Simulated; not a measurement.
**SiAsH4+ (singlet): one geometry, many settings**

Aim: run SiAsH4+ (singlet) at one geometry under a spread of methods and options, and see what each costs and gives.

Method: the settings change from run to run; program: unnamed code, Gaussian basis.

23 further runs of the same task are left out: 1 for a known fault of the program, 8 that didn't finish, 14 set aside as unsound or not needed.

## 1. The geometry

The geometry is a PBE0/def2-TZVP stationary point (not a proven minimum) of the parent state, kept for this charge and spin. No spin-orbit coupling is included. The filled d shell of As may be among the frozen orbitals whatever the setting's name suggests; the logs give the count.

6 atoms, charge 1, spin multiplicity 1.

Atoms are counted from 1 here; the program's logs count them from 0.

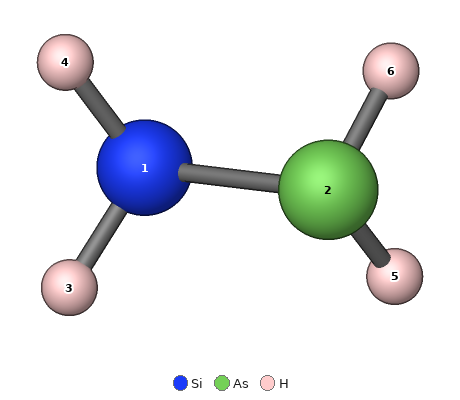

The structure; silicon blue, arsenic green, hydrogen pink; atoms are numbered from 1 in the order of the file.

Geometry (Å):

```csv
atom,x (Å),y (Å),z (Å)
Si1,-0.1246,0.0000,1.6820
As2,0.0578,0.0000,-0.6674
H3,0.5618,-1.2100,2.2225
H4,0.5618,1.2100,2.2225
H5,-0.9728,-1.1040,-0.8506
H6,-0.9728,1.1040,-0.8506
```

## 2. NEVPT4(SD)(10,6)/STO-3G

The input, in.yaml:

```yaml
crystal:
  periodic: [false, false, false]
  atoms:
    - {symbol: Si, position_ang: [-0.124629, 0.000001, 1.681959]}
    - {symbol: As, position_ang: [0.057778, 0.000000, -0.667422]}
    - {symbol: H, position_ang: [0.561776, -1.209969, 2.222531]}
    - {symbol: H, position_ang: [0.561775, 1.209971, 2.222530]}
    - {symbol: H, position_ang: [-0.972792, -1.104005, -0.850585]}
    - {symbol: H, position_ang: [-0.972793, 1.104003, -0.850586]}
basis:
  gaussian: {orbitals: STO-3G}
total_charge: 1
correlation: {method: fic_nevpt4_sd, electrons: outside_noble_gas, active_space: {window: {electrons: 10, orbitals: 6}, states: [{multiplicity: 1, weights: [0.5, 0.5]}, {multiplicity: 3, weights: [1]}], root: 1}}
```

Run with:

```console
dft run in.yaml --threads 1 --pin off --events-out ev --progress --plain --max-ram 2393MiB
```

The program printed:

```text
Functional definition: HF
  name "HF"
  cite "Fock, Z. Phys. 61, 126 (1930) doi:10.1007/BF01340294"
  parent pbe
  exchange = exact_x
  correlation = 0
451 factors; integrals over basis functions are off by at most 3.8e-8 eV
mean field evaluation 1: about -67944.9604 eV, gradient 1.5e1 eV
mean field evaluation 2: about -67944.9598 eV, gradient 1.5e1 eV
mean field evaluation 4: about -67946.1556 eV, gradient 1.1e0 eV
mean field evaluation 8: about -67946.1728 eV, gradient 8.1e-3 eV
mean field -67946.17284609 eV, -2496.9757965237 hartree, gradient 7.7e-6 eV, S^2 0.000000; 0 other end points of the search recorded, 0 dependent functions left out; unrestricted orbitals would lower it
reference -67946.17284609 eV, -2496.9757965237 hartree; 25, 25 occupied and 6, 6 virtual orbitals, 451 factors
state -67946.79449824 eV, -2496.9986418187 hartree
state -67942.63594880 eV, -2496.8458179455 hartree
state -67946.79449824 eV, -2496.9986418187 hartree; corrected -67949.30502187 eV, -2497.0909018606 hartree
state -67942.63594880 eV, -2496.8458179455 hartree; corrected -67945.31794976 eV, -2496.9443796631 hartree
state -67945.19780579 eV, -2496.9399644535 hartree
state -67945.19780579 eV, -2496.9399644535 hartree; corrected -67947.53993905 eV, -2497.0260362634 hartree
WARN: 1 active orbitals are nearly empty or full. The corrections depend on them more than the energy does, and are more stable in an active space without them
Total energy: -67945.31794976 eV, -2496.9443796631 hartree
```

Run time: 1.4 s. Hardware: 1 thread of Arm Neoverse V2, shared host.

From the report: 26 determinants; active occupations (of the averaged states) 2.00, 2.00, 2.00, 1.87, 1.32, 0.81. The report marks this result as in doubt.

## 3. BCCD on RHF/cc-pVDZ

in.yaml, as its differences from that of step 2:

```diff
@@ -10,4 +10,6 @@
 basis:
-  gaussian: {orbitals: STO-3G}
+  gaussian: {orbitals: cc-pVDZ}
 total_charge: 1
-correlation: {method: fic_nevpt4_sd, electrons: outside_noble_gas, active_space: {window: {electrons: 10, orbitals: 6}, states: [{multiplicity: 1, weights: [0.5, 0.5]}, {multiplicity: 3, weights: [1]}], root: 1}}
+magnetization: {spin_polarized: false}
+correlation: {method: bccd, electrons: valence, diis_vectors: 4}
+output: {forces: true}
```

Same command.

The program printed (excerpt; [...] marks lines left out):

```text
Functional definition: HF
  name "HF"
  cite "Fock, Z. Phys. 61, 126 (1930) doi:10.1007/BF01340294"
  parent pbe
[...]
684 factors; integrals over basis functions are off by at most 1.1e-3 eV
[...]
mean field -68711.56804848 eV, -2525.1035514080 hartree, gradient 1.9e-6 eV, S^2 0.000000; 0 other end points of the search recorded, 0 dependent functions left out; unrestricted orbitals would lower it
14 core orbitals not correlated: weight in the atoms' cores, before any rotation towards them, 1.000 or more for the frozen orbitals, at most 0.000 for the correlated occupied ones
reference -68711.56804848 eV, -2525.1035514080 hartree; 11, 11 occupied and 40, 40 virtual orbitals, 684 factors
second order -5.93891140 eV of doubles, -0.00000000 eV of singles
cycle   1  -6.70752040 eV  change   -7.7e-1 eV  update   9.0e-2
[...]
cycle  13  -7.06159618 eV  change    3.7e-6 eV  update   1.8e-6
[...]
Total energy: -68718.62964466 eV, -2525.3630602811 hartree
Atom 0 at    -0.124629     0.000001     1.681959 Å, force     2.241406     0.000001    -0.993168 eV/Å
Atom 1 at     0.057778     0.000000    -0.667422 Å, force    -1.362874    -0.000000     0.703644 eV/Å
Atom 2 at     0.561776    -1.209969     2.222531 Å, force    -0.687226    -0.127947     0.430152 eV/Å
Atom 3 at     0.561775     1.209971     2.222530 Å, force    -0.687226     0.127947     0.430152 eV/Å
Atom 4 at    -0.972792    -1.104005    -0.850585 Å, force     0.247960    -0.122639    -0.285390 eV/Å
Atom 5 at    -0.972793     1.104003    -0.850586 Å, force     0.247960     0.122639    -0.285390 eV/Å
Dipole moment:    -0.269702     0.000000     0.705801 e Å
```

Wall time 6 s (1 thread of Arm Neoverse V2, shared host).

From the report: correlation -7.0616 eV; largest double amplitude 0.13.

## 4. NEVPT2(8,7)/STO-3G

in.yaml, as its differences from that of step 3:

```diff
@@ -10,6 +10,5 @@
 basis:
-  gaussian: {orbitals: cc-pVDZ}
+  gaussian: {orbitals: STO-3G}
 total_charge: 1
-magnetization: {spin_polarized: false}
-correlation: {method: bccd, electrons: valence, diis_vectors: 4}
+correlation: {method: sc_nevpt2, electrons: valence, active_space: {window: {electrons: 8, orbitals: 7}}}
 output: {forces: true}
```

The command is unchanged.

The program printed (excerpt; [...] marks lines left out):

```text
Functional definition: HF
  name "HF"
  cite "Fock, Z. Phys. 61, 126 (1930) doi:10.1007/BF01340294"
  parent pbe
[...]
327 factors; integrals over basis functions are off by at most 3.6e-5 eV
[...]
mean field -67946.17271722 eV, -2496.9757917878 hartree, gradient 6.8e-6 eV, S^2 0.000000; 0 other end points of the search recorded, 0 dependent functions left out; unrestricted orbitals would lower it
reference -67946.17271722 eV, -2496.9757917878 hartree; 25, 25 occupied and 6, 6 virtual orbitals, 327 factors
state -67948.05466834 eV, -2497.0449522157 hartree
state -67948.05466834 eV, -2497.0449522157 hartree; corrected -67949.02912897 eV, -2497.0807629834 hartree
[...]
Total energy: -67949.02912897 eV, -2497.0807629834 hartree
Atom 0 at    -0.124629     0.000001     1.681959 Å, force     3.028117     0.000001    -0.676756 eV/Å
Atom 1 at     0.057778     0.000000    -0.667422 Å, force    -2.170391    -0.000000     1.451657 eV/Å
Atom 2 at     0.561776    -1.209969     2.222531 Å, force    -1.018082     0.738669     0.029943 eV/Å
Atom 3 at     0.561775     1.209971     2.222530 Å, force    -1.018082    -0.738670     0.029943 eV/Å
Atom 4 at    -0.972792    -1.104005    -0.850585 Å, force     0.589219     0.202689    -0.417394 eV/Å
Atom 5 at    -0.972793     1.104003    -0.850586 Å, force     0.589219    -0.202689    -0.417393 eV/Å
Dipole moment:    -0.334555     0.000000     0.613815 e Å
```

It took 4 s on 1 thread of Arm Neoverse V2, shared host.

From the report: 625 determinants; active occupations 2.00, 1.97, 1.96, 1.86, 0.14, 0.04, 0.03.

## 5. CCSD on RHF/cc-pVDZ

in.yaml, as its differences from that of step 4:

```diff
@@ -10,5 +10,7 @@
 basis:
-  gaussian: {orbitals: STO-3G}
+  gaussian: {orbitals: cc-pVDZ}
 total_charge: 1
-correlation: {method: sc_nevpt2, electrons: valence, active_space: {window: {electrons: 8, orbitals: 7}}}
+magnetization: {spin_polarized: false}
+correlation: {method: ccsd, electrons: outside_noble_gas}
+accuracy: high
 output: {forces: true}
```

Launched as before.

The program printed (excerpt; [...] marks lines left out):

```text
Functional definition: HF
  name "HF"
  cite "Fock, Z. Phys. 61, 126 (1930) doi:10.1007/BF01340294"
  parent pbe
[...]
1451 factors; integrals over basis functions are off by at most 4.5e-9 eV
[...]
mean field -68711.56813427 eV, -2525.1035545608 hartree, gradient 2.9e-8 eV, S^2 0.000000; 0 other end points of the search recorded, 0 dependent functions left out; unrestricted orbitals would lower it
19 core orbitals not correlated: weight in the atoms' cores, before any rotation towards them, 1.000 or more for the frozen orbitals, at most 0.000 for the correlated occupied ones
reference -68711.56813427 eV, -2525.1035545608 hartree; 6, 6 occupied and 40, 40 virtual orbitals, 1451 factors
second order -5.42438564 eV of doubles, -0.00000000 eV of singles
cycle   1  -6.21983174 eV  change   -8.0e-1 eV  update   8.9e-2
[...]
cycle  24  -6.60332060 eV  change   1.6e-10 eV  update  6.7e-10
[...]
Total energy: -68718.17145487 eV, -2525.3462221169 hartree
Atom 0 at    -0.124629     0.000001     1.681959 Å, force     2.215334     0.000001    -0.907083 eV/Å
Atom 1 at     0.057778     0.000000    -0.667422 Å, force    -1.271094    -0.000000     0.636082 eV/Å
Atom 2 at     0.561776    -1.209969     2.222531 Å, force    -0.680265    -0.130578     0.426952 eV/Å
Atom 3 at     0.561775     1.209971     2.222530 Å, force    -0.680265     0.130578     0.426952 eV/Å
Atom 4 at    -0.972792    -1.104005    -0.850585 Å, force     0.208146    -0.172712    -0.291451 eV/Å
Atom 5 at    -0.972793     1.104003    -0.850586 Å, force     0.208145     0.172712    -0.291451 eV/Å
Dipole moment:    -0.264791     0.000000     0.695109 e Å
```

Wall time 9.5 s (1 thread of Arm Neoverse V2, shared host); peak memory 0.25 GiB.

From the report: correlation -6.6033 eV; T1 0.027; largest double amplitude 0.12.

## 6. CCSD(T) on RHF/cc-pVDZ

in.yaml, as its differences from that of step 5:

```diff
@@ -13,4 +13,5 @@
 magnetization: {spin_polarized: false}
-correlation: {method: ccsd, electrons: outside_noble_gas}
-accuracy: high
+hamiltonian: {pseudopotentials: {relativity: none}}
+correlation: {method: ccsd_t, electrons: outside_noble_gas}
+scf: {lower_state_search: off}
 output: {forces: true}
```

The command is unchanged.

The program printed (excerpt; [...] marks lines left out):

```text
Functional definition: HF
  name "HF"
  cite "Fock, Z. Phys. 61, 126 (1930) doi:10.1007/BF01340294"
  parent pbe
[...]
684 factors; integrals over basis functions are off by at most 1.1e-3 eV
[...]
mean field -68711.56804848 eV, -2525.1035514080 hartree, gradient 1.9e-6 eV, S^2 0.000000; 0 other end points of the search recorded, 0 dependent functions left out; unrestricted orbitals would lower it
19 core orbitals not correlated: weight in the atoms' cores, before any rotation towards them, 1.000 or more for the frozen orbitals, at most 0.000 for the correlated occupied ones
reference -68711.56804848 eV, -2525.1035514080 hartree; 6, 6 occupied and 40, 40 virtual orbitals, 684 factors
second order -5.42433036 eV of doubles, -0.00000000 eV of singles
cycle   1  -6.21983399 eV  change   -8.0e-1 eV  update   8.9e-2
[...]
cycle  13  -6.60332786 eV  change   -2.8e-6 eV  update   2.2e-6
perturbative correction -0.23195846 eV, -0.0085243161 hartree
[...]
Total energy: -68718.40333480 eV, -2525.3547435471 hartree
Atom 0 at    -0.124629     0.000001     1.681959 Å, force     2.115948     0.000001    -0.873088 eV/Å
Atom 1 at     0.057778     0.000000    -0.667422 Å, force    -1.221655    -0.000000     0.666557 eV/Å
Atom 2 at     0.561776    -1.209969     2.222531 Å, force    -0.641356    -0.154271     0.406186 eV/Å
Atom 3 at     0.561775     1.209971     2.222530 Å, force    -0.641356     0.154270     0.406186 eV/Å
Atom 4 at    -0.972792    -1.104005    -0.850585 Å, force     0.194209    -0.209094    -0.302920 eV/Å
Atom 5 at    -0.972793     1.104003    -0.850586 Å, force     0.194209     0.209094    -0.302921 eV/Å
Dipole moment:    -0.253214     0.000000     0.657117 e Å
Checks for a lower state left out: starts, cluster_reference, orbital_swaps, neighbouring_geometries, increment
```

It took 3.1 s on 1 thread of Arm Neoverse V2, shared host.

From the report: correlation -6.8353 eV; T1 0.027; largest double amplitude 0.12.

## 7. BCCD on RHF/def2-SVP

in.yaml, as its differences from that of step 6:

```diff
@@ -10,3 +10,3 @@
 basis:
-  gaussian: {orbitals: cc-pVDZ}
+  gaussian: {orbitals: def2-SVP}
 total_charge: 1
@@ -14,4 +14,3 @@
 hamiltonian: {pseudopotentials: {relativity: none}}
-correlation: {method: ccsd_t, electrons: outside_noble_gas}
-scf: {lower_state_search: off}
+correlation: {method: bccd, electrons: outside_noble_gas}
 output: {forces: true}
```

Same command.

The program printed (excerpt; [...] marks lines left out):

```text
Functional definition: HF
  name "HF"
  cite "Fock, Z. Phys. 61, 126 (1930) doi:10.1007/BF01340294"
  parent pbe
[...]
690 factors; integrals over basis functions are off by at most 1.1e-3 eV
[...]
mean field -68702.28087707 eV, -2524.7622541537 hartree, gradient 3.6e-6 eV, S^2 0.000000; 0 other end points of the search recorded, 0 dependent functions left out; unrestricted orbitals would lower it
19 core orbitals not correlated: weight in the atoms' cores, before any rotation towards them, 1.000 or more for the frozen orbitals, at most 0.000 for the correlated occupied ones
reference -68702.28087707 eV, -2524.7622541537 hartree; 6, 6 occupied and 45, 45 virtual orbitals, 690 factors
second order -5.46536807 eV of doubles, -0.00000000 eV of singles
cycle   1  -6.26890938 eV  change   -8.0e-1 eV  update   8.8e-2
[...]
cycle  12  -6.60665903 eV  change    7.9e-7 eV  update   1.8e-6
[...]
Total energy: -68708.88753610 eV, -2525.0050443949 hartree
Atom 0 at    -0.124629     0.000001     1.681959 Å, force     2.383415     0.000001    -0.920846 eV/Å
Atom 1 at     0.057778     0.000000    -0.667422 Å, force    -1.397650    -0.000000     0.741835 eV/Å
Atom 2 at     0.561776    -1.209969     2.222531 Å, force    -0.755151    -0.010495     0.376422 eV/Å
Atom 3 at     0.561775     1.209971     2.222530 Å, force    -0.755151     0.010495     0.376422 eV/Å
Atom 4 at    -0.972792    -1.104005    -0.850585 Å, force     0.262269    -0.109360    -0.286917 eV/Å
Atom 5 at    -0.972793     1.104003    -0.850586 Å, force     0.262269     0.109360    -0.286917 eV/Å
Dipole moment:    -0.278724     0.000000     0.708104 e Å
```

Wall time 3.9 s (1 thread of Arm Neoverse V2, shared host).

From the report: correlation -6.6067 eV; largest double amplitude 0.13.

## 8. CCSD(T) on UHF/6-31G

in.yaml, as its differences from that of step 7:

```diff
@@ -10,7 +10,5 @@
 basis:
-  gaussian: {orbitals: def2-SVP}
+  gaussian: {orbitals: 6-31G}
 total_charge: 1
-magnetization: {spin_polarized: false}
-hamiltonian: {pseudopotentials: {relativity: none}}
-correlation: {method: bccd, electrons: outside_noble_gas}
-output: {forces: true}
+magnetization: {spin_polarized: true, initial_magnetization: 0}
+correlation: {method: ccsd_t, electrons: valence}
```

Launched as before.

The program printed (excerpt; [...] marks lines left out):

```text
Functional definition: HF
  name "HF"
  cite "Fock, Z. Phys. 61, 126 (1930) doi:10.1007/BF01340294"
  parent pbe
[...]
518 factors; integrals over basis functions are off by at most 3.3e-4 eV
[...]
mean field -68700.89795756 eV, -2524.7114327992 hartree, gradient 2.9e-6 eV, S^2 0.326581; 8 other end points of the search recorded, 0 dependent functions left out
determinant -68700.89795756 eV, -2524.7114327992 hartree, with singles and doubles -68708.62090006 eV, -2524.9952457012 hartree
determinant -68698.25654888 eV, -2524.6143628206 hartree, with singles and doubles -68706.11712152 eV, -2524.9032335370 hartree
determinant -68697.59871712 eV, -2524.5901879493 hartree, with singles and doubles -68704.86932332 eV, -2524.8573777989 hartree
determinant -68700.85476146 eV, -2524.7098453717 hartree, with singles and doubles -68708.63835185 eV, -2524.9958870428 hartree
determinant -68700.89795756 eV, -2524.7114327992 hartree, with singles and doubles -68708.62624216 eV, -2524.9954420196 hartree
determinant -68700.85476146 eV, -2524.7098453717 hartree, with singles and doubles -68708.63492471 eV, -2524.9957610977 hartree
14 core orbitals not correlated: weight in the atoms' cores, before any rotation towards them, 1.000 or more for the frozen orbitals, at most 0.000 for the correlated occupied ones
reference -68700.85476146 eV, -2524.7098453717 hartree; 11, 11 occupied and 25, 25 virtual orbitals, 518 factors
second order -7.07993763 eV of doubles, -0.00000000 eV of singles
cycle   1  -7.78016404 eV  change   -7.9e-7 eV  update   1.0e-6
perturbative correction -0.13963646 eV, -0.0051315453 hartree
Total energy: -68708.77456196 eV, -2525.0008926721 hartree
```

Wall time 11 s (1 thread of Arm Neoverse V2, shared host).

From the report: ⟨S²⟩ of the determinant 0.000 (pure singlet: 0.00); correlation -7.9198 eV; T1 0.025; largest double amplitude 0.15.

## 9. HF/cc-pVDZ

in.yaml, as its differences from that of step 8:

```diff
@@ -10,5 +10,7 @@
 basis:
-  gaussian: {orbitals: 6-31G}
+  gaussian: {orbitals: cc-pVDZ, point_charges: [{charge: -0.50, position_ang: [4.876, 0.270, -0.988]}]}
 total_charge: 1
-magnetization: {spin_polarized: true, initial_magnetization: 0}
-correlation: {method: ccsd_t, electrons: valence}
+magnetization: {spin_polarized: false}
+hamiltonian: {xc: hf, pseudopotentials: {relativity: none}}
+accuracy: high
+output: {forces: true, orbitals: {seedname: orbitals}}
```

Same command.

The program printed (excerpt; [...] marks lines left out):

```text
Functional definition: HF
  name "HF"
  cite "Fock, Z. Phys. 61, 126 (1930) doi:10.1007/BF01340294"
  parent pbe
[...]
1451 factors; integrals over basis functions are off by at most 4.5e-9 eV
[...]
mean field -68712.83956681 eV, -2525.1502788448 hartree, gradient 1.7e-8 eV, S^2 0.000000; 0 other end points of the search recorded, 0 dependent functions left out
[...]
reference -68712.83956681 eV, -2525.1502788448 hartree; 25, 25 occupied and 40, 40 virtual orbitals, 1451 factors
Total energy: -68712.83956681 eV, -2525.1502788448 hartree
Atom 0 at    -0.124629     0.000001     1.681959 Å, force     2.984627     0.007038    -1.081887 eV/Å
Atom 1 at     0.057778     0.000000    -0.667422 Å, force    -1.650123     0.006283     0.569283 eV/Å
Atom 2 at     0.561776    -1.209969     2.222531 Å, force    -0.925841    -0.012314     0.501457 eV/Å
Atom 3 at     0.561775     1.209971     2.222530 Å, force    -0.926370     0.011236     0.502654 eV/Å
Atom 4 at    -0.972792    -1.104005    -0.850585 Å, force     0.360889     0.003290    -0.277601 eV/Å
Atom 5 at    -0.972793     1.104003    -0.850586 Å, force     0.367922    -0.005161    -0.279469 eV/Å
Dipole moment:    -0.235692     0.005899     0.788373 e Å
```

Wall time 3.5 s (1 thread of Arm Neoverse V2, shared host).

## 10. HF/def2-mTZVP

in.yaml, as its differences from that of step 9:

```diff
@@ -10,7 +10,6 @@
 basis:
-  gaussian: {orbitals: cc-pVDZ, point_charges: [{charge: -0.50, position_ang: [4.876, 0.270, -0.988]}]}
+  gaussian: {orbitals: def2-mTZVP}
 total_charge: 1
 magnetization: {spin_polarized: false}
-hamiltonian: {xc: hf, pseudopotentials: {relativity: none}}
-accuracy: high
+hamiltonian: {xc: hf}
 output: {forces: true, orbitals: {seedname: orbitals}}
```

Same command.

The program printed (excerpt; [...] marks lines left out):

```text
Functional definition: HF
  name "HF"
  cite "Fock, Z. Phys. 61, 126 (1930) doi:10.1007/BF01340294"
  parent pbe
[...]
702 factors; integrals over basis functions are off by at most 8.6e-4 eV
[...]
mean field -68712.12575962 eV, -2525.1240469142 hartree, gradient 2.1e-5 eV, S^2 0.000000; 0 other end points of the search recorded, 0 dependent functions left out
[...]
reference -68712.12575962 eV, -2525.1240469142 hartree; 25, 25 occupied and 45, 45 virtual orbitals, 702 factors
Total energy: -68712.12575962 eV, -2525.1240469142 hartree
Atom 0 at    -0.124629     0.000001     1.681959 Å, force     3.135759     0.000001    -0.854103 eV/Å
Atom 1 at     0.057778     0.000000    -0.667422 Å, force    -1.882559    -0.000001     0.651485 eV/Å
Atom 2 at     0.561776    -1.209969     2.222531 Å, force    -1.044287     0.220822     0.401163 eV/Å
Atom 3 at     0.561775     1.209971     2.222530 Å, force    -1.044286    -0.220822     0.401163 eV/Å
Atom 4 at    -0.972792    -1.104005    -0.850585 Å, force     0.417687     0.048376    -0.299854 eV/Å
Atom 5 at    -0.972793     1.104003    -0.850586 Å, force     0.417687    -0.048376    -0.299854 eV/Å
Dipole moment:    -0.350506     0.000000     0.853675 e Å
```

Run time: 0.96 s. Hardware: 1 thread of Arm Neoverse V2, shared host.

## 11. All runs side by side

 † marks a result that the program doubts.

```csv
level,correlated,functions,energy (eV),time
"NEVPT4(SD)(10,6)/STO-3G (excited root 1 of an average) †",outside noble gas,31,-67945.3179,1.4 s
BCCD on RHF/cc-pVDZ,valence,65,-68718.6296,6 s
"NEVPT2(8,7)/STO-3G",valence,31,-67949.0291,4 s
CCSD on RHF/cc-pVDZ,outside noble gas,65,-68718.1715,9.5 s
CCSD(T) on RHF/cc-pVDZ,outside noble gas,65,-68718.4033,3.1 s
BCCD on RHF/def2-SVP,outside noble gas,70,-68708.8875,3.9 s
CCSD(T) on UHF/6-31G,valence,50,-68708.7746,11 s
HF/cc-pVDZ (beside a point charge),,65,-68712.8396,3.5 s
HF/def2-mTZVP,,70,-68712.1258,0.96 s
```

## 12. Outcome

| quantity | value |
| --- | --- |
| runs | 9 |
| quickest | HF/def2-mTZVP, 0.96 s |
| slowest | CCSD(T) on UHF/6-31G, 11 s |

In words: Total energies in different bases, with other cores or another treatment of relativity can't be set against each other. CCSD(T) on UHF/6-31G took 11 times as long as HF/def2-mTZVP; the jobs differ in more than the method.
